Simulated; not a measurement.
## Run report: GaN, single-point calculation

System: GaN (P6₃mc, 4 atoms in the cell).
Method: DFT, PBE, plane waves, PAW, no spin polarisation.

The structure derives from an entry of the Crystallography Open Database. Figures and captions count atoms from 1; the log counts them from 0 in places.

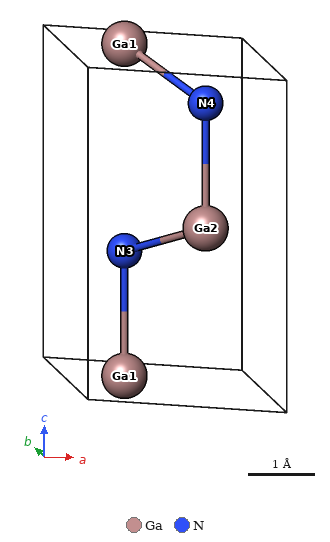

*The structure (ball-and-stick view of the cell of the calculation, seen slightly off an axis; atoms are numbered from 1 in the order of the input). An atom can appear more than once, as a periodic image.*

Near neighbours in the periodic cell (some may lie outside the picture): Ga has 4 N at 1.94 to 1.95 Å; N has 4 Ga at 1.94 to 1.95 Å.

Summary:

| quantity | value |
| --- | --- |
| outcome | converged |
| space group (tolerance 0.01 Å) | P6₃mc (186) |
| electrons treated | 36 |
| free energy | −8335.7976 eV |
| Fermi energy | 9.846 eV |
| gap on the k-point mesh | 1.97 eV |
| pressure | 7.29 GPa |
| largest force (length of the vector) | 0.001 eV/Å |
| hardware | 4 threads of Arm Neoverse V1, 24 GiB of memory available, shared host |
| wall time | 1.1 s (CPU time 3.8 s) |
| peak memory | 0.35 GiB |

Notes:

Settings chosen away from the usual ones: scf.occupations.width = null, scf.occupations.method = "tetrahedron_uncorrected". The cell is under a pressure of 7.3 GPa at this level, so it is not at its equilibrium volume.

Input file:
```yaml
crystal:
  lattice:
    - [3.177165142789, 1.076390608552e-10, -1.778272724233e-30]
    - [-1.588582571488, 2.75150572562, -4.545240938359e-20]
    - [-2.792212672989e-34, -8.526162511698e-20, 5.175218677446]
  atoms:
    - { symbol: Ga, position: [0.3333333333333, 0.6666666666667, -0.000827743835452] }
    - { symbol: Ga, position: [0.6666666666667, 0.3333333333333, 0.4991722561645] }
    - { symbol: "N", position: [0.3333333333333, 0.6666666666667, 0.3758277438355] }
    - { symbol: "N", position: [0.6666666666667, 0.3333333333333, 0.8758277438355] }
basis:
  ecutwfc: 420
  ecutrho_ratio: 4
kpoints:
  mp_grid: { grid: [8, 8, 6] }
hamiltonian:
  xc: pbe
scf:
  occupations: { method: tetrahedron_uncorrected }
output:
  forces: true
  stress: true
```

Command:
```bash
dft run input.yaml --threads 4 --pin off --max-ram 8192MiB --backend cpu --events-out ev --progress --plain --runs-dir out
```

The program's output:
```
Engine: dft, aarch64-unknown-linux-gnu
Pseudopotentials: kind: paw
Pseudopotential: Ga, paw, valence charge 13, recommended cutoff 420 eV (normal), Ga.paw
Pseudopotential: N, paw, valence charge 5, recommended cutoff 420 eV (normal), N.paw
Functional definition: PBE
  parameter kappa = 0.804
  parameter beta = 0.06672455060314922
  exchange = pbe_x(kappa = kappa, mu = beta*pi^2/3)
  correlation = pbe_c(beta = beta)
Crystal: 4 atoms, lattice volume = 45.242 Å³
Basis set: ecut = 420 eV, 893 PW (Γ), exchange–correlation on 48×48×72 points (8 copies of the dense FFT grid, shifted against one another)
Bands: 22, of which v1, the nominal top of the filled ones, is band 18 counted from 1 (17 counted from 0)
Symmetry: 12 space group operations
Space group: P63mc (ITA 186), of the structure as read, at distance tolerance 3.6e-5 Å
k-points: 40 of 384 (time reversal used)
Non-local potential: Ga, projectors of the file, l = 0: 2, l = 1: 2, l = 2: 3, l = 3: 1
Non-local potential: N, projectors of the file, l = 0: 2, l = 1: 2, l = 2: 1
PAW form: soft (Blöchl's): semilocal exchange-correlation on the pseudo side does not see the compensation charge
PAW one-centre angular grid: Ga, 590 points (default); XC on 64 Gauss nodes
PAW one-centre angular grid: N, 110 points (default); XC on 64 Gauss nodes
Initial density: superposition of atomic densities (neutral atoms: chi_scale 0, normalization atom), corrected by the library's trained network
Initial wavefunctions: pseudopotential atomic-orbital guess
Functional: x = pbe(κ = 0.804, μ = 0.2195149727645171), c = pbe(β = 0.06672455060314922)
SCF iter   1: F=—  HF=-8335.796818 eV  |F-HF|=—  |Δ(HF+E_count)|=         —  Δρ=8.33e-4  dr2=1.72e-4  ethr=1.77e-3  ⟨swp⟩=5.3  Hψ=3669  notcnv=0
preconditioner: auto → Resta (q_TF=auto, 2.626 Å⁻¹)  ε∞=5.0  [insulator: Δε(μ)=1.962 eV  Ē_g=16.649 eV  n_scr=22 (ndim 8)  ℏωp=33.1 eV  f_vac=0.009  ε∞_Penn≈5.0]
SCF iter   2: F=—  HF=-8335.797446 eV  |F-HF|=—  |Δ(HF+E_count)|=   6.29e-4  Δρ=4.02e-4  dr2=2.67e-5  ethr=4.77e-7  ⟨swp⟩=2.9  Hψ=2193  notcnv=0
SCF iter   3: F=—  HF=-8335.797562 eV  |F-HF|=—  |Δ(HF+E_count)|=   1.16e-4  Δρ=1.83e-4  dr2=6.72e-6  ethr=7.43e-8  ⟨swp⟩=2.8  Hψ=1781  notcnv=0
SCF iter   4: F=—  HF=-8335.797587 eV  |F-HF|=—  |Δ(HF+E_count)|=   2.51e-5  Δρ=5.58e-5  dr2=9.80e-7  ethr=1.87e-8  ⟨swp⟩=2.8  Hψ=1819  notcnv=0
iter 5 did not close the SCF: its close was put off for the readings that it lacked (scf_convergence_deferred on its scf_iter line)
SCF iter   5: F=-8335.797590 eV  HF=-8335.797590 eV  |F-HF|=2.22e-7  |Δ(HF+E_count)|=   2.64e-6  Δρ=1.81e-5  dr2=9.61e-8  ethr=2.72e-9  ⟨swp⟩=3.0  Hψ=1886  notcnv=0
SCF iter   6: F=-8335.797590 eV  HF=-8335.797590 eV  |F-HF|=2.12e-9  |Δ(HF+E_count)|=   2.41e-7  Δρ=5.85e-6  dr2=1.37e-8  ethr=2.67e-10  ⟨swp⟩=2.7  Hψ=3690  notcnv=0
SCF 1 converged in 6 iterations: F = -8335.797590 eV  dr2 = 1.37e-8
  greatest PAW one-centre occupation: 0.995 electrons in one spin orbital (limit 2), on the Ga atom at site 1 (counted from 0), in its partial waves of l = 2
```

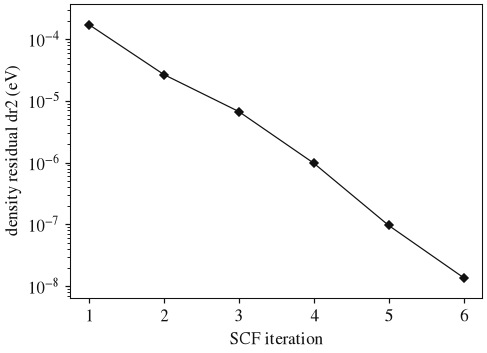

*Convergence of the self-consistent field: density residual dr2 against the SCF iteration.*

The residual falls at every step.

```
SCF converged after 6 iterations
Free energy (F): -8335.797590 eV
Harris-Foulkes:  -8335.797590 eV  (|F-HF|=2.12e-9)
Internal energy: -8335.797590 eV  (E = F + TS)
E sigma→0 (E₀):  -8335.797590 eV
Fermi energy:    9.846220 eV
--- Per-component energies (eV) ---
  E_band       = -5.322231
  E_kinetic    = 495.404578
  E_local      = -3888.932329  (includes V_loc(G=0)·N_el)
  E_nonlocal   = 948.897117
  E_hartree    = 1791.426371
  E_xc         = -257.979243
  E_vxc        = -268.793059  (∫ρ·V_xc dr)
  E_paw        = -4240.760571  (= ΣΔE_a)
  E_vpaw       = -874.750875  (= ΣTr[D̂ρ^β])
  E_aug_tail   = 0.000076  (compensation charges beyond the density's cutoff)
  E_ewald      = -3183.853589
  E_smearing   = -0.000000  (= −TS)
  E_closure    = -0.000000  (closes the sum)
  Σ components = -8335.797590   (vs F -8335.797590, Δ=0.00e0)
--- Forces (eV/Å), atoms counted from 1 ---
  atom   1  Ga    -0.00000000    -0.00000000     0.00102568
  atom   2  Ga     0.00000000     0.00000000     0.00102568
  atom   3  N      0.00000000    -0.00000000    -0.00103455
  atom   4  N     -0.00000000     0.00000000    -0.00103455
  max |Σ_I F_I| component: 1.77e-5 eV/Å
--- Stress (GPa, compression-positive) ---
        7.273366       0.000000       0.000000
        0.000000       7.273366      -0.000000
        0.000000       0.000000       7.311892
  P = ⅓ Tr σ = 7.2862 GPa (72.862 kbar)
--- Band table (eV; the first three rows and the last of 40) ---
  k-point 0: bands = ["-6.2151", "-5.2852", "-3.6489", "-3.6335", "-3.6335", "-3.5709", "-3.5709", "-3.3745", "-3.3745", "-3.2746", "-3.2746", "-2.0255", "2.7319", "8.8029", "8.8029", "9.8043", "9.8462", "9.8462", "11.8145", "14.1646", "19.0904", "19.8043"]
  k-point 1: bands = ["-6.1335", "-5.3173", "-3.6320", "-3.6320", "-3.6263", "-3.5776", "-3.5776", "-3.3653", "-3.3653", "-3.2790", "-3.2790", "-2.3100", "3.2437", "8.8696", "8.8696", "8.9975", "9.7734", "9.7734", "12.4930", "14.2189", "18.8971", "19.8357"]
  k-point 2: bands = ["-5.9162", "-5.4306", "-3.6257", "-3.6257", "-3.5941", "-3.5941", "-3.5330", "-3.3423", "-3.3423", "-3.2927", "-3.2927", "-2.8573", "4.4663", "7.5548", "9.0537", "9.0537", "9.5755", "9.5755", "13.4914", "14.3053", "18.4964", "18.9345"]
  k-point 39: bands = ["-5.1170", "-5.1170", "-3.5245", "-3.5245", "-3.4881", "-3.4881", "-3.3592", "-3.3592", "-3.3165", "-3.3165", "-1.6380", "-1.6380", "3.5766", "3.5766", "5.9013", "5.9013", "8.3196", "8.3196", "15.9298", "15.9298", "17.6078", "17.6078"]
```

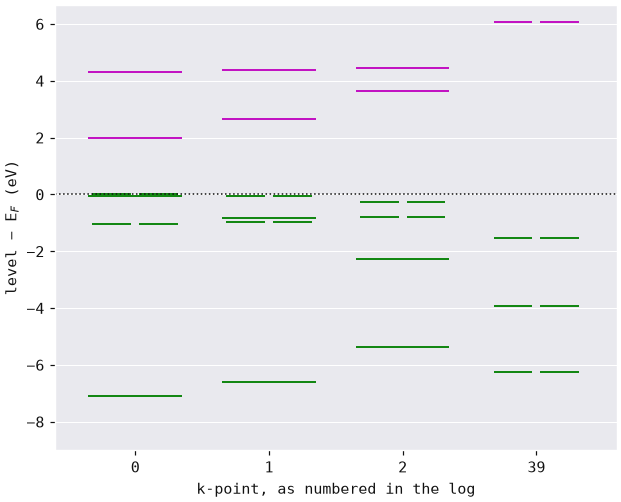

*Kohn–Sham levels near the Fermi level (dotted) at the few k-points that the log prints; levels within 0.02 eV of each other stand side by side.*

Among these points the highest filled and lowest empty levels are 1.97 eV apart, which is the gap on the mesh.
